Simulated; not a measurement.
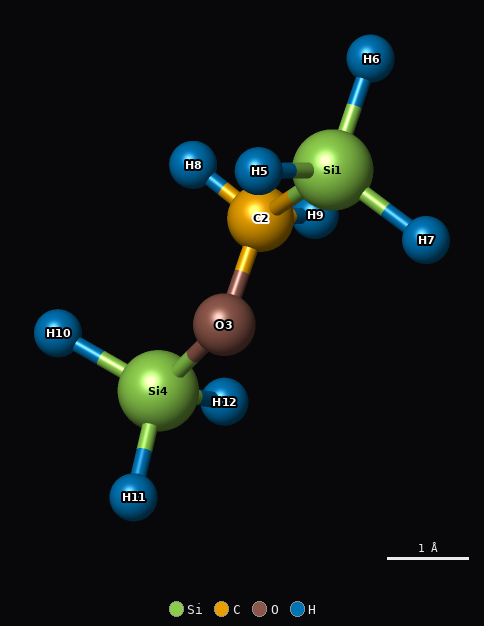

*The input geometry (ball-and-stick view, seen at a tilt; atoms are numbered from 1 in the order of the input).*

Bond lengths as drawn: C–H 1.10 Å, C–O 1.42 Å, C–Si 1.89 Å, H–Si 1.48 to 1.49 Å and O–Si 1.65 Å.

CH$_{8}$OSi$_{2}$: molecular dynamics (part 1 of 2)

System: CH$_{8}$OSi$_{2}$.
Method: UKS revPBE-d4/6-31G*.

The geometry comes from this level: PBE0-D4/def2-TZVP. Figures and captions count atoms from 1; the log counts them from 0 in places.

## Input file
```yaml
crystal:
  periodic: [false, false, false]
  atoms:
    - {symbol: Si, position_ang: [-1.702052, 1.268803, 0.110631]}
    - {symbol: C, position_ang: [-0.098290, 0.353728, 0.512053]}
    - {symbol: O, position_ang: [0.235221, -0.488568, -0.581983]}
    - {symbol: Si, position_ang: [1.583574, -1.432377, -0.550279]}
    - {symbol: H, position_ang: [-1.521000, 2.096701, -1.108776]}
    - {symbol: H, position_ang: [-2.048344, 2.150439, 1.259027]}
    - {symbol: H, position_ang: [-2.799810, 0.293394, -0.109965]}
    - {symbol: H, position_ang: [0.704199, 1.079112, 0.707664]}
    - {symbol: H, position_ang: [-0.225724, -0.231850, 1.433645]}
    - {symbol: H, position_ang: [2.805469, -0.594223, -0.396007]}
    - {symbol: H, position_ang: [1.614889, -2.165745, -1.835974]}
    - {symbol: H, position_ang: [1.528768, -2.384514, 0.594166]}
basis:
  gaussian: {orbitals: "6-31G*"}
magnetization: {spin_polarized: true, initial_magnetization: 0}
hamiltonian: {xc: {name: revPBE}, dispersion: d4}
md: {timestep: 0.5 fs, n_steps: 50, ensemble: nvt_langevin, temperature: 500, initial_velocities: maxwell_boltzmann, friction: 0.01, seed: 656}
```

Run on 4 threads of Arm Neoverse V2, 23 GiB of memory available, shared host.

Launched with:
```bash
dft run in.yaml --threads 4 --pin off --events-out ev --progress --plain --max-ram 10444MiB
```

## Log
```
Functional definition: revPBE
  name "revPBE"
  cite "Zhang & Yang, Phys. Rev. Lett. 80, 890 (1998) doi:10.1103/PhysRevLett.80.890"
  cite "Perdew, Burke & Ernzerhof, Phys. Rev. Lett. 77, 3865 (1996) doi:10.1103/PhysRevLett.77.3865"
  parameter kappa = 1.245
  parameter beta = 0.06672455060314922
  exchange = pbe_x(kappa = kappa, mu = beta*pi^2/3)
  correlation = pbe_c(beta = beta)
1074 factors; their error is unknown
mean field evaluation 1: about -18958.9069 eV, gradient 3.5e1 eV
mean field evaluation 2: about -18938.9636 eV, gradient 7.8e1 eV
mean field evaluation 4: about -18964.1291 eV, gradient 5.7e0 eV
mean field evaluation 8: about -18964.2607 eV, gradient 3.4e-2 eV
mean field evaluation 16: about -18964.1694 eV, gradient 3.3e-5 eV
mean field -18964.16938244 eV, -696.9203704290 hartree, gradient 3.3e-5 eV, S^2 0.000000; 0 other end points of the search recorded, 0 dependent functions left out
the calculation of the forces begins
reference -18964.16943453 eV, -696.9203723433 hartree; 25, 25 occupied and 59, 59 virtual orbitals, 1074 factors
md step     0: t =     0.00 fs  T =   458.3 K  F+E_penalty+E_count = -18964.89313310 eV  E_kin = 0.710930 eV  (27 SCF iters)
these checks for a lower state are left out or cut short: starts, cluster_reference, orbital_swaps, neighbouring_geometries, increment
1074 factors; their error is unknown
mean field -18964.14751362 eV, -696.9195667648 hartree, gradient 8.1e-6 eV, S^2 0.000000; 0 other end points of the search recorded, 0 dependent functions left out
the calculation of the forces begins
reference -18964.14756569 eV, -696.9195686781 hartree; 25, 25 occupied and 59, 59 virtual orbitals, 1074 factors
md step     1: t =     0.50 fs  T =   488.5 K  F+E_penalty+E_count = -18964.87207757 eV  E_kin = 0.757741 eV  (29 SCF iters, 3 dispersion substeps)
[... from here on the SCF iterations and repeated set-up lines of each step are left out, up to the last step ...]
md step     2: t =     1.00 fs  T =   463.4 K  F+E_penalty+E_count = -18964.83255010 eV  E_kin = 0.718772 eV  (30 SCF iters, 3 dispersion substeps)
md step     3: t =     1.50 fs  T =   424.1 K  F+E_penalty+E_count = -18964.78001809 eV  E_kin = 0.657786 eV  (30 SCF iters, 3 dispersion substeps)
md step     4: t =     2.00 fs  T =   366.6 K  F+E_penalty+E_count = -18964.72442451 eV  E_kin = 0.568653 eV  (30 SCF iters, 3 dispersion substeps)
md step     5: t =     2.50 fs  T =   311.5 K  F+E_penalty+E_count = -18964.67458295 eV  E_kin = 0.483241 eV  (30 SCF iters, 3 dispersion substeps)
md step     6: t =     3.00 fs  T =   294.4 K  F+E_penalty+E_count = -18964.63725085 eV  E_kin = 0.456604 eV  (30 SCF iters, 3 dispersion substeps)
md step     7: t =     3.50 fs  T =   282.4 K  F+E_penalty+E_count = -18964.61473600 eV  E_kin = 0.437994 eV  (30 SCF iters, 3 dispersion substeps)
md step     8: t =     4.00 fs  T =   256.2 K  F+E_penalty+E_count = -18964.60623399 eV  E_kin = 0.397325 eV  (30 SCF iters, 3 dispersion substeps)
md step     9: t =     4.50 fs  T =   249.3 K  F+E_penalty+E_count = -18964.60642875 eV  E_kin = 0.386760 eV  (30 SCF iters, 3 dispersion substeps)
md step    10: t =     5.00 fs  T =   256.7 K  F+E_penalty+E_count = -18964.60845585 eV  E_kin = 0.398121 eV  (30 SCF iters, 3 dispersion substeps)
md step    11: t =     5.50 fs  T =   248.3 K  F+E_penalty+E_count = -18964.60676365 eV  E_kin = 0.385156 eV  (30 SCF iters, 3 dispersion substeps)
md step    12: t =     6.00 fs  T =   250.8 K  F+E_penalty+E_count = -18964.59818348 eV  E_kin = 0.389024 eV  (30 SCF iters, 3 dispersion substeps)
md step    13: t =     6.50 fs  T =   250.6 K  F+E_penalty+E_count = -18964.58240953 eV  E_kin = 0.388704 eV  (30 SCF iters, 3 dispersion substeps)
md step    14: t =     7.00 fs  T =   233.0 K  F+E_penalty+E_count = -18964.55959684 eV  E_kin = 0.361422 eV  (30 SCF iters, 3 dispersion substeps)
md step    15: t =     7.50 fs  T =   220.7 K  F+E_penalty+E_count = -18964.53278860 eV  E_kin = 0.342320 eV  (30 SCF iters, 3 dispersion substeps)
md step    16: t =     8.00 fs  T =   209.1 K  F+E_penalty+E_count = -18964.50895205 eV  E_kin = 0.324348 eV  (30 SCF iters, 3 dispersion substeps)
md step    17: t =     8.50 fs  T =   189.8 K  F+E_penalty+E_count = -18964.48941654 eV  E_kin = 0.294390 eV  (30 SCF iters, 3 dispersion substeps)
md step    18: t =     9.00 fs  T =   192.3 K  F+E_penalty+E_count = -18964.47480433 eV  E_kin = 0.298351 eV  (28 SCF iters, 3 dispersion substeps)
md step    19: t =     9.50 fs  T =   199.6 K  F+E_penalty+E_count = -18964.46821988 eV  E_kin = 0.309593 eV  (30 SCF iters, 3 dispersion substeps)
md step    20: t =    10.00 fs  T =   203.7 K  F+E_penalty+E_count = -18964.47101160 eV  E_kin = 0.315941 eV  (30 SCF iters, 3 dispersion substeps)
md step    21: t =    10.50 fs  T =   204.7 K  F+E_penalty+E_count = -18964.48286558 eV  E_kin = 0.317555 eV  (30 SCF iters, 3 dispersion substeps)
md step    22: t =    11.00 fs  T =   197.4 K  F+E_penalty+E_count = -18964.50023091 eV  E_kin = 0.306229 eV  (30 SCF iters, 3 dispersion substeps)
md step    23: t =    11.50 fs  T =   224.1 K  F+E_penalty+E_count = -18964.52165163 eV  E_kin = 0.347565 eV  (30 SCF iters, 3 dispersion substeps)
md step    24: t =    12.00 fs  T =   221.1 K  F+E_penalty+E_count = -18964.54720334 eV  E_kin = 0.342916 eV  (30 SCF iters, 3 dispersion substeps)
md step    25: t =    12.50 fs  T =   248.1 K  F+E_penalty+E_count = -18964.57395340 eV  E_kin = 0.384894 eV  (30 SCF iters, 3 dispersion substeps)
md step    26: t =    13.00 fs  T =   261.8 K  F+E_penalty+E_count = -18964.59907349 eV  E_kin = 0.406107 eV  (30 SCF iters, 3 dispersion substeps)
md step    27: t =    13.50 fs  T =   299.4 K  F+E_penalty+E_count = -18964.62572801 eV  E_kin = 0.464353 eV  (30 SCF iters, 3 dispersion substeps)
md step    28: t =    14.00 fs  T =   320.4 K  F+E_penalty+E_count = -18964.65132002 eV  E_kin = 0.496912 eV  (30 SCF iters, 3 dispersion substeps)
md step    29: t =    14.50 fs  T =   341.4 K  F+E_penalty+E_count = -18964.67486058 eV  E_kin = 0.529536 eV  (30 SCF iters, 3 dispersion substeps)
md step    30: t =    15.00 fs  T =   345.0 K  F+E_penalty+E_count = -18964.69276416 eV  E_kin = 0.535105 eV  (30 SCF iters, 3 dispersion substeps)
md step    31: t =    15.50 fs  T =   355.7 K  F+E_penalty+E_count = -18964.70098933 eV  E_kin = 0.551761 eV  (30 SCF iters, 3 dispersion substeps)
md step    32: t =    16.00 fs  T =   349.2 K  F+E_penalty+E_count = -18964.70052226 eV  E_kin = 0.541592 eV  (30 SCF iters, 3 dispersion substeps)
md step    33: t =    16.50 fs  T =   363.1 K  F+E_penalty+E_count = -18964.69098255 eV  E_kin = 0.563173 eV  (30 SCF iters, 3 dispersion substeps)
md step    34: t =    17.00 fs  T =   338.7 K  F+E_penalty+E_count = -18964.67557914 eV  E_kin = 0.525422 eV  (30 SCF iters, 3 dispersion substeps)
md step    35: t =    17.50 fs  T =   339.7 K  F+E_penalty+E_count = -18964.66098269 eV  E_kin = 0.526887 eV  (30 SCF iters, 3 dispersion substeps)
md step    36: t =    18.00 fs  T =   313.8 K  F+E_penalty+E_count = -18964.65281158 eV  E_kin = 0.486728 eV  (30 SCF iters, 3 dispersion substeps)
md step    37: t =    18.50 fs  T =   327.9 K  F+E_penalty+E_count = -18964.65375191 eV  E_kin = 0.508631 eV  (28 SCF iters, 3 dispersion substeps)
md step    38: t =    19.00 fs  T =   343.3 K  F+E_penalty+E_count = -18964.66581560 eV  E_kin = 0.532502 eV  (30 SCF iters, 3 dispersion substeps)
md step    39: t =    19.50 fs  T =   350.6 K  F+E_penalty+E_count = -18964.68734386 eV  E_kin = 0.543824 eV  (30 SCF iters, 3 dispersion substeps)
md step    40: t =    20.00 fs  T =   355.6 K  F+E_penalty+E_count = -18964.71336545 eV  E_kin = 0.551618 eV  (30 SCF iters, 3 dispersion substeps)
md step    41: t =    20.50 fs  T =   369.4 K  F+E_penalty+E_count = -18964.73695943 eV  E_kin = 0.572933 eV  (30 SCF iters, 3 dispersion substeps)
md step    42: t =    21.00 fs  T =   389.2 K  F+E_penalty+E_count = -18964.75372108 eV  E_kin = 0.603711 eV  (30 SCF iters, 3 dispersion substeps)
md step    43: t =    21.50 fs  T =   382.2 K  F+E_penalty+E_count = -18964.76027455 eV  E_kin = 0.592785 eV  (30 SCF iters, 3 dispersion substeps)
md step    44: t =    22.00 fs  T =   386.6 K  F+E_penalty+E_count = -18964.75531078 eV  E_kin = 0.599667 eV  (30 SCF iters, 3 dispersion substeps)
md step    45: t =    22.50 fs  T =   377.7 K  F+E_penalty+E_count = -18964.73778282 eV  E_kin = 0.585923 eV  (30 SCF iters, 3 dispersion substeps)
md step    46: t =    23.00 fs  T =   337.0 K  F+E_penalty+E_count = -18964.70682475 eV  E_kin = 0.522774 eV  (30 SCF iters, 3 dispersion substeps)
md step    47: t =    23.50 fs  T =   320.8 K  F+E_penalty+E_count = -18964.66651738 eV  E_kin = 0.497577 eV  (30 SCF iters, 3 dispersion substeps)
md step    48: t =    24.00 fs  T =   289.5 K  F+E_penalty+E_count = -18964.62172486 eV  E_kin = 0.449123 eV  (30 SCF iters, 3 dispersion substeps)
md step    49: t =    24.50 fs  T =   255.8 K  F+E_penalty+E_count = -18964.57870068 eV  E_kin = 0.396784 eV  (30 SCF iters, 3 dispersion substeps)
these checks for a lower state are left out or cut short: starts, cluster_reference, orbital_swaps, neighbouring_geometries, increment
1074 factors; their error is unknown
mean field -18963.82820830 eV, -696.9078325104 hartree, gradient 1.1e-5 eV, S^2 0.000000; 0 other end points of the search recorded, 0 dependent functions left out
the calculation of the forces begins
reference -18963.82826077 eV, -696.9078344388 hartree; 25, 25 occupied and 59, 59 virtual orbitals, 1074 factors
1074 factors; their error is unknown
mean field evaluation 416: about -18963.8282 eV, gradient 1.8e-4 eV
mean field -18963.82820830 eV, -696.9078325104 hartree, gradient 1.1e-5 eV, S^2 0.000000; 1 other end points of the search recorded, 0 dependent functions left out
the calculation of the forces begins
reference -18963.82826077 eV, -696.9078344388 hartree; 25, 25 occupied and 59, 59 virtual orbitals, 1074 factors
md step    50: t =    25.00 fs  T =   231.7 K  F+E_penalty+E_count = -18964.54099559 eV  E_kin = 0.359335 eV  (28 SCF iters, 3 dispersion substeps)
```

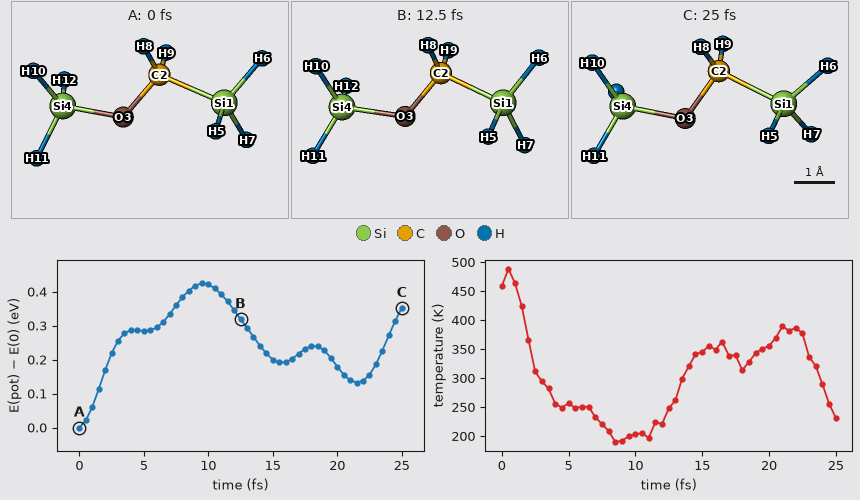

*Frames of the molecular dynamics (ball-and-stick, seen at a tilt) above the curves, on which the letters mark them.*

The trajectory kept here has 51 frames over 25 fs. The temperature starts at 458 K, ranges from 190 to 489 K and averages 331 K over the second half. The potential energy ends 0.352 eV above its first value. After an unweighted best fit of the last frame on the first, the root-mean-square displacement is 0.25 Å, and H12 has moved furthest (0.40 Å).

```
Total energy: -18964.54104806 eV, -696.9340288888 hartree
Atom 0 at    -1.707371     1.233200     0.110101 Å, force    -0.833184    -0.525502     1.354911 eV/Å
Atom 1 at     0.013959     0.451079     0.575671 Å, force    -1.082224    -0.629744     0.072574 eV/Å
Atom 2 at     0.196568    -0.491633    -0.547473 Å, force     0.427279    -0.079283     1.008329 eV/Å
Atom 3 at     1.647460    -1.366788    -0.528924 Å, force     0.834848    -0.646686     0.463541 eV/Å
Atom 4 at    -1.570804     1.758995    -1.261007 Å, force    -0.086764    -0.061841    -0.443996 eV/Å
Atom 5 at    -2.184045     2.411615     0.980178 Å, force     0.410314    -0.381531    -0.191260 eV/Å
Atom 6 at    -2.839568     0.149276     0.341842 Å, force     0.913470     0.732731    -0.470154 eV/Å
Atom 7 at     0.800334     1.170067     0.529090 Å, force     0.923840     1.160234    -0.132861 eV/Å
Atom 8 at     0.108157     0.015094     1.616793 Å, force    -0.386867    -0.181139    -0.799857 eV/Å
Atom 9 at     2.934707    -0.515879    -0.312009 Å, force    -0.798845    -0.199914     0.113624 eV/Å
Atom 10 at     1.771085    -1.859143    -1.923132 Å, force    -0.066880    -0.293614    -0.167470 eV/Å
Atom 11 at     1.734008    -2.587529     0.514005 Å, force    -0.254986     1.106288    -0.807382 eV/Å
Dipole moment:     0.158656     0.102820     0.203627 e Å
```

## Trajectory as extended XYZ (Å, eV, eV/Å), 18 of the 51 frames kept, from step=0 to step=50
```
12
Properties=species:S:1:pos:R:3:forces:R:3 step=0 time_fs=0.0 energy=-18964.89313 temperature=458.3
Si   -1.7021    1.2688    0.1106   -0.1482   0.0733  -0.0575
C    -0.0983    0.3537    0.5121    0.0330   0.1100   0.2417
O     0.2352   -0.4886   -0.5820   -0.7780   0.1767  -0.6839
Si    1.5836   -1.4324   -0.5503    0.5456  -0.3352   0.0971
H    -1.5210    2.0967   -1.1088    0.0175   0.1474  -0.2117
H    -2.0483    2.1504    1.2590   -0.0791   0.1705   0.2065
H    -2.7998    0.2934   -0.1100   -0.1996  -0.1588  -0.0421
H     0.7042    1.0791    0.7077    0.2803   0.2556   0.1051
H    -0.2257   -0.2319    1.4336   -0.0305  -0.1820   0.3476
H     2.8055   -0.5942   -0.3960    0.2912   0.1166   0.0188
H     1.6149   -2.1657   -1.8360    0.0233  -0.1449  -0.2319
H     1.5288   -2.3845    0.5942    0.0446  -0.2293   0.2102
12
Properties=species:S:1:pos:R:3:forces:R:3 step=3 time_fs=1.5 energy=-18964.78002 temperature=424.1
Si   -1.7012    1.2585    0.1119    0.0888   0.5607  -0.4243
C    -0.0970    0.3670    0.5041   -0.7655  -0.7058   1.1342
O     0.2329   -0.4871   -0.5702   -0.6475   0.1984  -0.7512
Si    1.5833   -1.4300   -0.5526    0.8139   0.2029  -1.0513
H    -1.5115    2.0427   -1.1524   -0.0364   0.0689   0.0124
H    -2.0199    2.1896    1.2313   -0.1189   0.1154   0.1825
H    -2.7712    0.2881   -0.1112   -0.5805  -0.4266  -0.0136
H     0.6483    1.1035    0.7345    1.1454   0.8137  -0.0344
H    -0.2194   -0.1898    1.4723   -0.0110  -0.0589  -0.3059
H     2.8089   -0.5718   -0.3936    0.0958  -0.0521  -0.0474
H     1.6245   -2.2034   -1.8535   -0.0156   0.2186   0.2319
H     1.5234   -2.3467    0.5494    0.0316  -0.9352   1.0672
12
Properties=species:S:1:pos:R:3:forces:R:3 step=6 time_fs=3.0 energy=-18964.63725 temperature=294.4
Si   -1.6986    1.2503    0.1133    0.0022   0.9597  -0.7735
C    -0.0972    0.3799    0.4982   -0.9271  -0.8876   1.7760
O     0.2290   -0.4857   -0.5607   -0.4799   0.2191  -0.7514
Si    1.5838   -1.4269   -0.5556    1.0109   0.3762  -1.6313
H    -1.4994    1.9968   -1.1954   -0.0969  -0.0269   0.3013
H    -1.9968    2.2275    1.2135   -0.1144  -0.0357   0.0393
H    -2.7616    0.2807   -0.1167   -0.6869  -0.4724   0.0537
H     0.6079    1.1404    0.7630    1.4213   0.8687  -0.2753
H    -0.2142   -0.1457    1.5000   -0.0126  -0.1252  -0.6574
H     2.8119   -0.5515   -0.3924   -0.0660  -0.1852  -0.0814
H     1.6458   -2.2349   -1.8707   -0.0819   0.5199   0.5858
H     1.5190   -2.3374    0.5267    0.0313  -1.2107   1.4144
```

Time and hardware: the run behind this (12 atoms in its input) took 66 s (wall time) on 4 threads of Arm Neoverse V2. The machine was shared, and the program was a development build.
